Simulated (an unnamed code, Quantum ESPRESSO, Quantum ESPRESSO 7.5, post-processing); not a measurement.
# Charging Sc(0001), 4 layers

Wanted: the capacitance of Sc(0001), 4 layers by the effective screening medium.

Program: Quantum ESPRESSO 7.5. Level of theory: plane-wave DFT, PBE, GBRV ultrasoft pseudopotentials (geometry by the unnamed code with PAW datasets; geometry under PBE). Results are calculated unless marked as measured.

**Measured values to reproduce.**

“Anisotropic work function of elemental crystals” (2019, arxiv:1902.07811) quotes from earlier work for Sc (polycrystalline sample, no single face): work function, loosely compared (polycrystalline sample, no single face) 3.5 eV.

Report form: the programs' logs are mostly left out.

**1. Starting point**

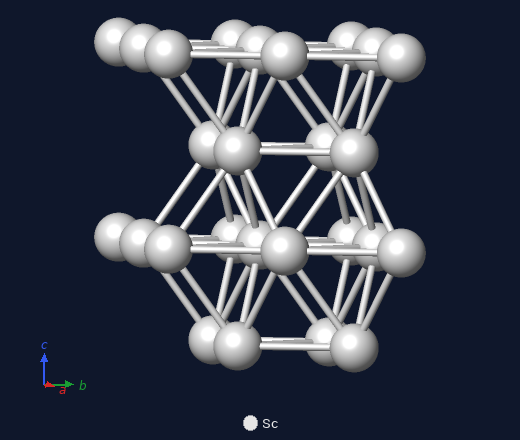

Start, viewed from the side, with the c axis up; scandium white. 2×2×1 cells are drawn. Some periodic images of atoms are drawn too.

The cell holds 4 atoms: 4 Sc. Cell: a = 3.310 Å, b = 3.310 Å, c = 22.914 Å, α = 90.0°, β = 90.0°, γ = 60.0°. It derives from Sc. Vacuum lies along c.

**2. Geometry from the unnamed code**

A relaxation in the unnamed code fixes the structure of this slab for the runs on it.

File input.yaml:

```yaml
crystal:
  lattice:
    - [3.31, 0.0, 0.0]
    - [1.655, 2.8665440865, 0.0]
    - [0.0, 0.0, 22.91421]
  atoms:
    - { symbol: Sc, position: [0.6666666667, 0.6666666667, 0.3273078147] }
    - { symbol: Sc, position: [0.0, 0.0, 0.4424359382] }
    - { symbol: Sc, position: [0.6666666667, 0.6666666667, 0.5575640618] }
    - { symbol: Sc, position: [0.0, 0.0, 0.6726921853] }
kpoints:
  mp_grid: { grid: [12, 12, 1] }
hamiltonian:
  xc: pbe
scf:
  occupations: { method: fermi_dirac, width: 0.1 }
  convergence: { dr2_threshold: 1.0e-08 }
efield:
  axis: 3
  dipole_correction: true
  ramp_position: 0.97
  ramp_width: 0.04
relax:
  f_tol: 0.01
  constraints: [{ sites: [0, 1] }]
output:
  write_potential: true
  write_density: true
  volumetric_format: npy
```

Run with:

```sh
> dft run input.yaml --threads 4 --pin off --max-ram 8192MiB --backend cpu --events-out ev --progress --plain --runs-dir out
```

Run time: 6.5 s. Hardware: 4 threads of Arm Neoverse V2, shared host; peak memory 0.54 GiB; 25 s of CPU time.

Relaxation path:

| step | energy less that of the first step (eV) | largest force component (eV/Å) |
| --- | --- | --- |
| 1 | 0.0000 | 0.2486 |
| 2 | -0.0174 | 0.0016 |

Forces are held to the 6 operations that the run works with; a distortion that breaks them can't arise in this run.

The atoms that moved most (Å):

| atom | dx | dy | dz | length |
| --- | --- | --- | --- | --- |
| Sc4 | 0.000 | 0.000 | -0.150 | 0.150 |
| Sc3 | 0.000 | 0.000 | -0.020 | 0.020 |

Final coordinates:

```xyz
4
Lattice="3.3100 0.0000 0.0000 1.6550 2.8665 0.0000 0.0000 0.0000 22.9142" Properties=species:S:1:pos:R:3
Sc    3.3100    1.9110    7.5000
Sc    0.0000    0.0000   10.1381
Sc    3.3100    1.9110   12.7565
Sc    0.0000    0.0000   15.2647
```

The relaxation lowers the energy by 4 meV an atom. Held were the atoms numbered 1 and 2; the forces quoted are those on the free ones.

This step gave:

```
free energy                     : -8541.8856 eV
energy at zero smearing         : -8541.7256 eV
smearing term TS                : 0.3200 eV
Fermi energy                    : 2.403 eV
symmetry operations             : 6
work function of the upper face : 3.588 eV
work function of the lower face : 3.646 eV
dipole along the normal         : 0.003032 e·Å
```

**3. Ground state: charge -0.0285 e**

ESM with bc3 puts vacuum below and a metal electrode at the cell's upper end, z = c/2, which holds the counter charge and sets the zero of potential. tot_charge counts missing electrons, so a negative value adds electrons. The energies and forces that the log prints for charged cells are not used here.

Level of this step: plane-wave DFT, PBE, GBRV ultrasoft pseudopotentials (Quantum ESPRESSO 7.5).

File q0.in:

```
&control
  prefix = 'q0'
  outdir = './out'
  pseudo_dir = './pseudo'
  calculation = 'scf'
  tprnfor = .true.
/
&system
  ibrav = 0
  nat = 4
  ntyp = 1
  ecutwfc = 40
  ecutrho = 200
  occupations = 'smearing'
  smearing = 'mv'
  degauss = 0.02
  assume_isolated = 'esm'
  esm_bc = 'bc3'
  tot_charge = -0.0285
/
&electrons
  conv_thr = 1e-08
  mixing_beta = 0.4
  electron_maxstep = 120
  mixing_mode = 'local-TF'
/
ATOMIC_SPECIES
  Sc  44.9559  sc_pbe_v1.uspp.F.UPF
CELL_PARAMETERS angstrom
  3.30999999998470 0.00000000000000 0.00000000000000
  1.65499999999235 2.86654408651325 0.00000000000000
  0.00000000000000 0.00000000000000 22.91421000000000
ATOMIC_POSITIONS crystal
  Sc  0.666666666667 0.666666666667 -0.147608591076
  Sc  0.000000000000 0.000000000000 -0.032480467576
  Sc  0.666666666667 0.666666666667 0.081789807884
  Sc  -0.000000000000 0.000000000000 0.191249633032
K_POINTS automatic
  12 12 1 0 0 0
```

Run with:

```sh
> OMP_NUM_THREADS=1 mpirun -n 4 pw.x -nk 4 -in q0.in > q0.out
```

This step gave:

* Fermi energy: -1.237 eV
* vacuum line at the lower end of the cell, over the Fermi level: 3.581 eV
* slope of the potential above: -0.5437 eV/Å
* vacuum line at the upper end of the cell, over the Fermi level: 1.236 eV

The potential energy, planar mean oscillates, so the rows of the table below give means over windows of 2.63 Å about each position, cut where the curve ends. Its maxima inside the range that stand out by 2 % of the span (Å: eV): -2.1: 0.933, 0.6: 0.676, 3.1: 0.414, 7.1: 3.26. Its minima: -3.4: -12.8, -0.7: -12.4, 1.8: -12.3, 4.3: -12.7.

Electrostatic potential energy of an electron; zero at the Fermi level. Table of potential energy, planar mean by z; means over each step:

| z (Å) | potential energy, planar mean (eV) |
| --- | --- |
| -10.15 | 3.58 |
| -7.52 | 3.55 |
| -4.89 | -0.480 |
| -2.26 | -5.13 |
| 0.37 | -5.24 |
| 3.00 | -5.74 |
| 5.63 | -1.97 |
| 8.26 | 2.87 |
| 10.89 | 1.78 |

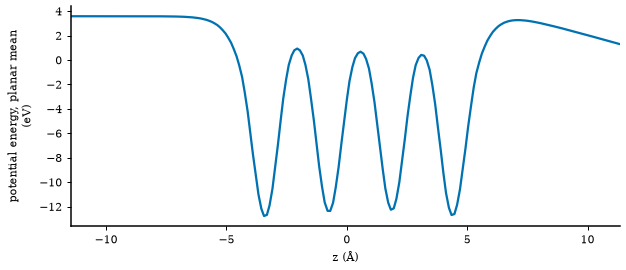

Potential energy, planar mean against z.

The run needed 75 iterations to bring the estimated error under 1e-08 Ry.

Inside the slab this potential holds the local part of the pseudopotentials, which can be repulsive at the nuclei; only its value in the vacuum has a meaning of its own.

Gauss's law asks for a slope of 180.95 q/A = -0.544 eV/Å in the gap; the run gives -0.544.

**4. Ground state: charge -0.0142 e**

The charge is stepped; where the run before has converged, its density is the start.

q1.in is the input of step 3 with these lines changed:

```diff
@@ -1,3 +1,3 @@
 &control
-  prefix = 'q0'
+  prefix = 'q1'
   outdir = './out'
@@ -18,3 +18,3 @@
   esm_bc = 'bc3'
-  tot_charge = -0.0285
+  tot_charge = -0.0142
 /
@@ -25,2 +25,3 @@
   mixing_mode = 'local-TF'
+  startingpot = 'file'
 /
```

Run with:

```sh
> cp -r out/q0.save out/q1.save
> OMP_NUM_THREADS=1 mpirun -n 4 pw.x -nk 4 -in q1.in > q1.out
```

This step gave:

```
Fermi energy                                                   : -2.347 eV
vacuum line at the lower end of the cell, over the Fermi level : 3.586 eV
slope of the potential above                                   : -0.2712 eV/Å
vacuum line at the upper end of the cell, over the Fermi level : 2.347 eV
```

The electrode's potential over the Fermi level goes from 1.236 to 2.347 eV, the far face's from 3.581 to 3.586 eV.

**5. Self-consistent run**

q2.in is the input of step 4 with these lines changed:

```diff
@@ -1,3 +1,3 @@
 &control
-  prefix = 'q1'
+  prefix = 'q2'
   outdir = './out'
@@ -18,3 +18,3 @@
   esm_bc = 'bc3'
-  tot_charge = -0.0142
+  tot_charge = 0.0
 /
```

Run with:

```sh
> cp -r out/q1.save out/q2.save
> OMP_NUM_THREADS=1 mpirun -n 4 pw.x -nk 4 -in q2.in > q2.out
```

Read from the output:

* Fermi energy: -3.521 eV
* slope of the potential above: 1.22e-4 eV/Å
* vacuum line at the upper end of the cell, over the Fermi level: 3.521 eV

The run needed 41 iterations to bring the estimated error under 1e-08 Ry.

The electrode's potential over the Fermi level goes from 2.347 to 3.521 eV, the far face's from 3.586 to 3.586 eV.

**6. Self-consistent run: charge 0.0142 e**

q3.in is the input of step 5 with these lines changed:

```diff
@@ -1,3 +1,3 @@
 &control
-  prefix = 'q2'
+  prefix = 'q3'
   outdir = './out'
@@ -18,3 +18,3 @@
   esm_bc = 'bc3'
-  tot_charge = 0.0
+  tot_charge = 0.0142
 /
```

Run with:

```sh
> cp -r out/q2.save out/q3.save
> OMP_NUM_THREADS=1 mpirun -n 4 pw.x -nk 4 -in q3.in > q3.out
```

This step gave:

```
Fermi energy                                                   : -4.746 eV
vacuum line at the lower end of the cell, over the Fermi level : 3.584 eV
slope of the potential above                                   : 0.2716 eV/Å
vacuum line at the upper end of the cell, over the Fermi level : 4.746 eV
```

The electrode's potential over the Fermi level goes from 3.521 to 4.746 eV, the far face's from 3.586 to 3.584 eV.

**7. Self-consistent run: charge 0.0285 e**

q4.in is the input of step 6 with these lines changed:

```diff
@@ -1,3 +1,3 @@
 &control
-  prefix = 'q3'
+  prefix = 'q4'
   outdir = './out'
@@ -18,3 +18,3 @@
   esm_bc = 'bc3'
-  tot_charge = 0.0142
+  tot_charge = 0.0285
 /
```

Run with:

```sh
> cp -r out/q3.save out/q4.save
> OMP_NUM_THREADS=1 mpirun -n 4 pw.x -nk 4 -in q4.in > q4.out
```

Read from the output:

```
Fermi energy                                                   : -6.024 eV
vacuum line at the lower end of the cell, over the Fermi level : 3.588 eV
slope of the potential above                                   : 0.5450 eV/Å
vacuum line at the upper end of the cell, over the Fermi level : 6.025 eV
```

The electrode's potential over the Fermi level goes from 4.746 to 6.025 eV, the far face's from 3.584 to 3.588 eV.

**8. Self-consistent run: charge 0.0569 e**

q5.in is the input of step 7 with these lines changed:

```diff
@@ -1,3 +1,3 @@
 &control
-  prefix = 'q4'
+  prefix = 'q5'
   outdir = './out'
@@ -18,3 +18,3 @@
   esm_bc = 'bc3'
-  tot_charge = 0.0285
+  tot_charge = 0.0569
 /
```

Run with:

```sh
> cp -r out/q4.save out/q5.save
> OMP_NUM_THREADS=1 mpirun -n 4 pw.x -nk 4 -in q5.in > q5.out
```

This step gave:

* Fermi energy: -8.675 eV
* vacuum line at the lower end of the cell, over the Fermi level: 3.584 eV
* slope of the potential above: 1.088 eV/Å
* vacuum line at the upper end of the cell, over the Fermi level: 8.677 eV

The electrode's potential over the Fermi level goes from 6.025 to 8.677 eV, the far face's from 3.588 to 3.584 eV.

Gauss's law asks for a slope of 180.95 q/A = 1.085 eV/Å in the gap; the run gives 1.088.

Each curve counts from the Fermi level of its own run.

The potential energy (potential at -0.0285 e) oscillates, so the rows of the table below give means over windows of 2.63 Å about each position, cut where the curve ends. Its maxima inside the range that stand out by 2 % of the span (Å: eV): -2.1: 0.933, 0.6: 0.676, 3.1: 0.414, 7.1: 3.26. Its minima: -3.4: -12.8, -0.7: -12.4, 1.8: -12.3, 4.3: -12.7.

The runs together. Potential energy against z; means over each step:

| z (Å) | potential at -0.0285 e (eV) | potential at -0.0142 e (eV) | potential at 0 e (eV) | potential at 0.0142 e (eV) | potential at 0.0285 e (eV) | potential at 0.0569 e (eV) |
| --- | --- | --- | --- | --- | --- | --- |
| -10.15 | 3.58 | 3.59 | 3.59 | 3.58 | 3.59 | 3.58 |
| -7.52 | 3.55 | 3.56 | 3.56 | 3.56 | 3.56 | 3.56 |
| -4.89 | -0.480 | -0.473 | -0.473 | -0.475 | -0.470 | -0.475 |
| -2.26 | -5.13 | -5.13 | -5.13 | -5.13 | -5.12 | -5.13 |
| 0.37 | -5.24 | -5.24 | -5.24 | -5.24 | -5.24 | -5.24 |
| 3.00 | -5.74 | -5.75 | -5.75 | -5.75 | -5.75 | -5.75 |
| 5.63 | -1.97 | -2.00 | -2.02 | -2.04 | -2.05 | -2.06 |
| 8.26 | 2.87 | 3.15 | 3.48 | 3.85 | 4.27 | 5.20 |
| 10.89 | 1.78 | 2.62 | 3.52 | 4.48 | 5.48 | 7.59 |

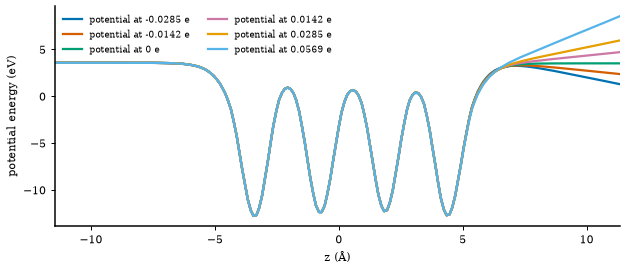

Potential energy, plotted against z.

**9. Potential against charge, and the capacitance**

Numbers from this step:

| Property | Result |
| --- | --- |
| mean capacitance (straight-line fit) | 1.932 μF/cm² |
| effective gap ε₀/C | 4.582 Å |

Table of electrode's potential less the Fermi level by charge of the slab:

| charge of the slab (1e13 e/cm²) | electrode's potential less the Fermi level (eV) |
| --- | --- |
| -3.00 | 1.24 |
| -1.50 | 2.35 |
| 0.00 | 3.52 |
| 1.50 | 4.75 |
| 3.00 | 6.03 |
| 6.00 | 8.68 |

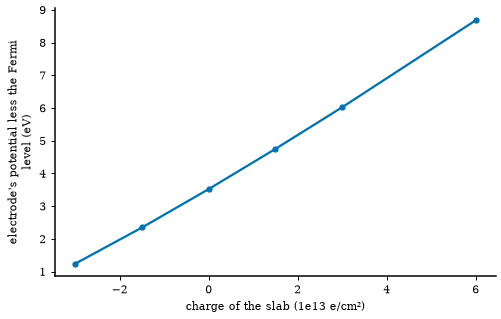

Electrode's potential less the Fermi level, plotted against charge of the slab.

Differential capacitance against charge of the slab:

| charge of the slab (1e13 e/cm²) | differential capacitance (μF/cm²) |
| --- | --- |
| -2.25 | 2.17 |
| -0.75 | 2.04 |
| 0.75 | 1.96 |
| 2.25 | 1.89 |
| 4.50 | 1.81 |

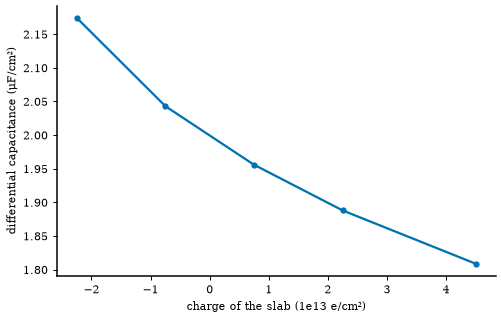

Differential capacitance against charge of the slab.

**10. Self-consistent run: constant Fermi level -3.5 eV**

GC-SCF turns the question round: the Fermi level is set (gcscf_mu, against the electrode) and the charge is found.

mu0.in is the input of step 8 with these lines changed:

```diff
@@ -1,3 +1,3 @@
 &control
-  prefix = 'q5'
+  prefix = 'mu0'
   outdir = './out'
@@ -18,10 +18,14 @@
   esm_bc = 'bc3'
-  tot_charge = 0.0569
+  lgcscf = .true.
+  gcscf_mu = -3.5
+  gcscf_conv_thr = 0.001
 /
 &electrons
-  conv_thr = 1e-08
-  mixing_beta = 0.4
-  electron_maxstep = 120
-  mixing_mode = 'local-TF'
-  startingpot = 'file'
+  conv_thr = 1e-09
+  mixing_beta = 0.2
+  electron_maxstep = 160
+  mixing_mode = 'TF'
+  diagonalization = 'rmm-davidson'
+  diago_rmm_conv = .false.
+  diago_full_acc = .true.
 /
```

Run with:

```sh
> OMP_NUM_THREADS=1 mpirun -n 4 pw.x -nk 4 -in mu0.in > mu0.out
```

Read from the output:

- Fermi energy: -3.500 eV
- charge found by GC-SCF: -2.01e-4 e
- vacuum line at the lower end of the cell, over the Fermi level: 3.576 eV
- slope of the potential above: -0.003728 eV/Å
- vacuum line at the upper end of the cell, over the Fermi level: 3.500 eV

The potential energy, planar mean oscillates, so the rows of the table below give means over windows of 1 Å about each position, cut where the curve ends. Its maxima inside the range that stand out by 2 % of the span (Å: eV): -2.1: 0.929, 0.6: 0.669, 3.1: 0.397. Its minima: -3.4: -12.8, -0.7: -12.4, 1.8: -12.3, 4.3: -12.7.

Electrostatic potential energy of an electron; zero at the Fermi level. Table of potential energy, planar mean by z; means over each step:

| z (Å) | potential energy, planar mean (eV) |
| --- | --- |
| -11 | 3.58 |
| -10 | 3.58 |
| -9 | 3.57 |
| -8 | 3.57 |
| -7 | 3.54 |
| -6 | 3.33 |
| -5 | 1.82 |
| -4 | -6.24 |
| -3 | -8.39 |
| -2 | -0.118 |
| -1 | -9.38 |
| 0 | -4.01 |
| 1 | -2.58 |
| 2 | -10.1 |
| 3 | -0.975 |
| 4 | -8.33 |
| 5 | -6.25 |
| 6 | 1.77 |
| 7 | 3.26 |
| 8 | 3.48 |
| 9 | 3.51 |
| 10 | 3.51 |
| 11 | 3.50 |

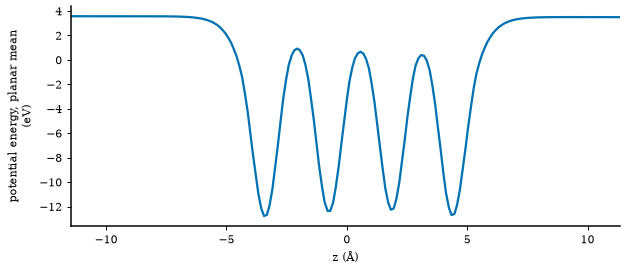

Potential energy, planar mean, plotted against z.

Gauss's law asks for a slope of 180.95 q/A = -0.004 eV/Å in the gap; the run gives -0.004.

(Continued in part 2 of 2.)

[Logs are printed without paths, hosts, clocks, repeated set-up lines and the standing remarks that a program may print on its own settings, such as how far it seeks lower states.]

[Hosts, paths, dates, database ids (printed as entryN), source tags and the programs' standing remarks are cut or masked in the printed files.]

[Maps of the electrostatic potential energy from the unnamed code leave out the sawtooth potential of an applied field or a dipole correction, so their vacuum need not be flat; planar profiles and work functions include it.]
